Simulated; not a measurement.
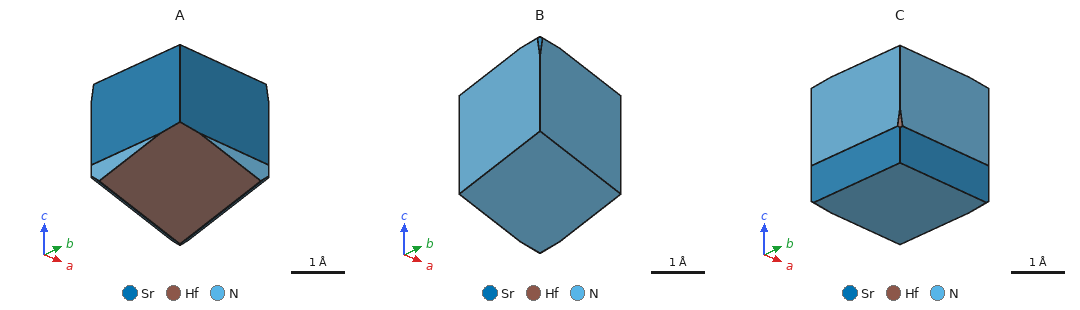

Computed Voronoi cells of the 3 sites of this structure, drawn to one scale and in one orientation; each face has the colour of the neighbour behind it.

SrHfN2, space group R-3m:H (No. 166), a = 3.357 Å, b = 3.357 Å, c = 17.766 Å, α = 90.00°, β = 90.00°, γ = 120.00°

| site | Wyckoff | x | y | z |
| --- | --- | --- | --- | --- |
| Sr | 3a | 0.0000 | 0.0000 | 0.0000 |
| Hf | 3b | 0.3333 | 0.6667 | 0.1667 |
| N | 6c | 0.0000 | 0.0000 | 0.2326 |

The structure is the input geometry of an electronic-structure calculation and need not be at equilibrium.

Which cell belongs to which site?

A is N (9 faces above 1 % of the solid angle, 14.3 Å³, facing Hf 50 %, Sr 40 %, N 10 %); B is Hf (6 faces above 1 % of the solid angle, 11.8 Å³, mostly facing N); C is Sr (12 faces above 1 % of the solid angle, 17.5 Å³, mostly facing N).

Run time: the PBE single point behind this (16 atoms in its input) took 7.2 s on 4 threads (processor not recorded). Command: `dft run input.yaml --threads 4 --pin off --max-ram 5120MiB --backend cpu --events-out ev --progress --plain --runs-dir out`. The program was a development build.
